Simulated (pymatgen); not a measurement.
# BaMn₂As₂ seen with X-rays and with neutrons

BaMn₂As₂, tetragonal, space group I4/mmm (No. 139); a = 4.264 Å and c = 13.381 Å (computed by DFT). The two patterns below are simulations from the same structure, for X-rays of 0.6887 Å and neutrons of 2.0775 Å (without magnetic scattering). The axis Q = 4π sin θ/λ doesn’t depend on the wavelength, so lines of the same planes stand at the same place.

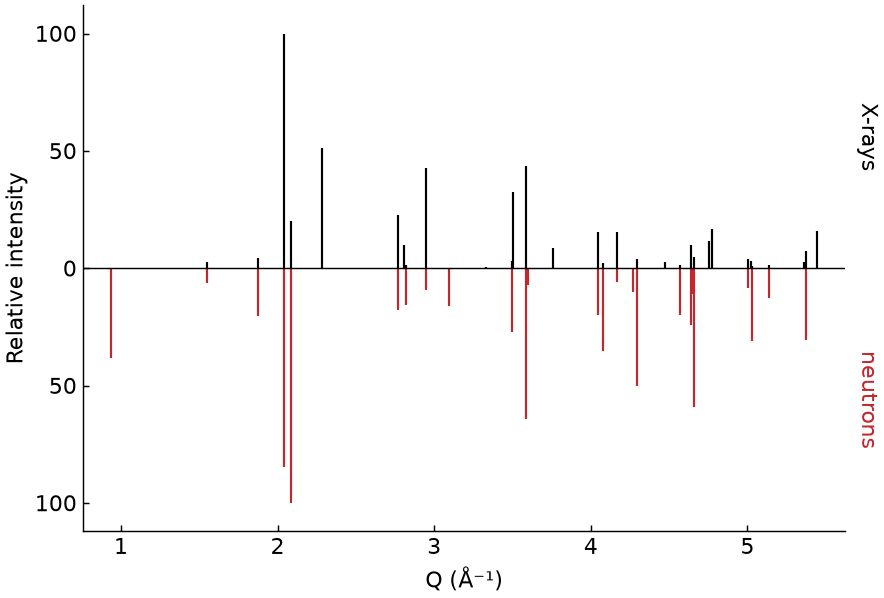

In the range that both cover, (103) (d = 3.082 Å) is the strongest line with X-rays and (110) (d = 3.015 Å) with neutrons. (110) goes from 20 % with X-rays to 100 % with neutrons. (200) goes from 43 % with X-rays to 9 % with neutrons. X-rays scatter from electrons, so Ba with 56 of them outweighs Mn with 25, and the atoms' scattering falls off towards high Q. Neutrons scatter from nuclei, without such a fall-off, and with scattering lengths that have nothing to do with the number of electrons: 5.1 fm for Ba, 6.6 fm for As and −3.7 fm for Mn. The negative sign of Mn means a phase opposite to that of the other nuclei. Both patterns are scaled to their strongest line in the range shown, and some weak lines are left out.

Run times and hardware (pymatgen, BaMn2As2), all on 1 thread of Intel Xeon Platinum 8488C (Sapphire Rapids), shared host:

| run | wall time |
| --- | --- |
| X-ray powder pattern | 1.5 s |
| neutron powder pattern | 1.7 s |
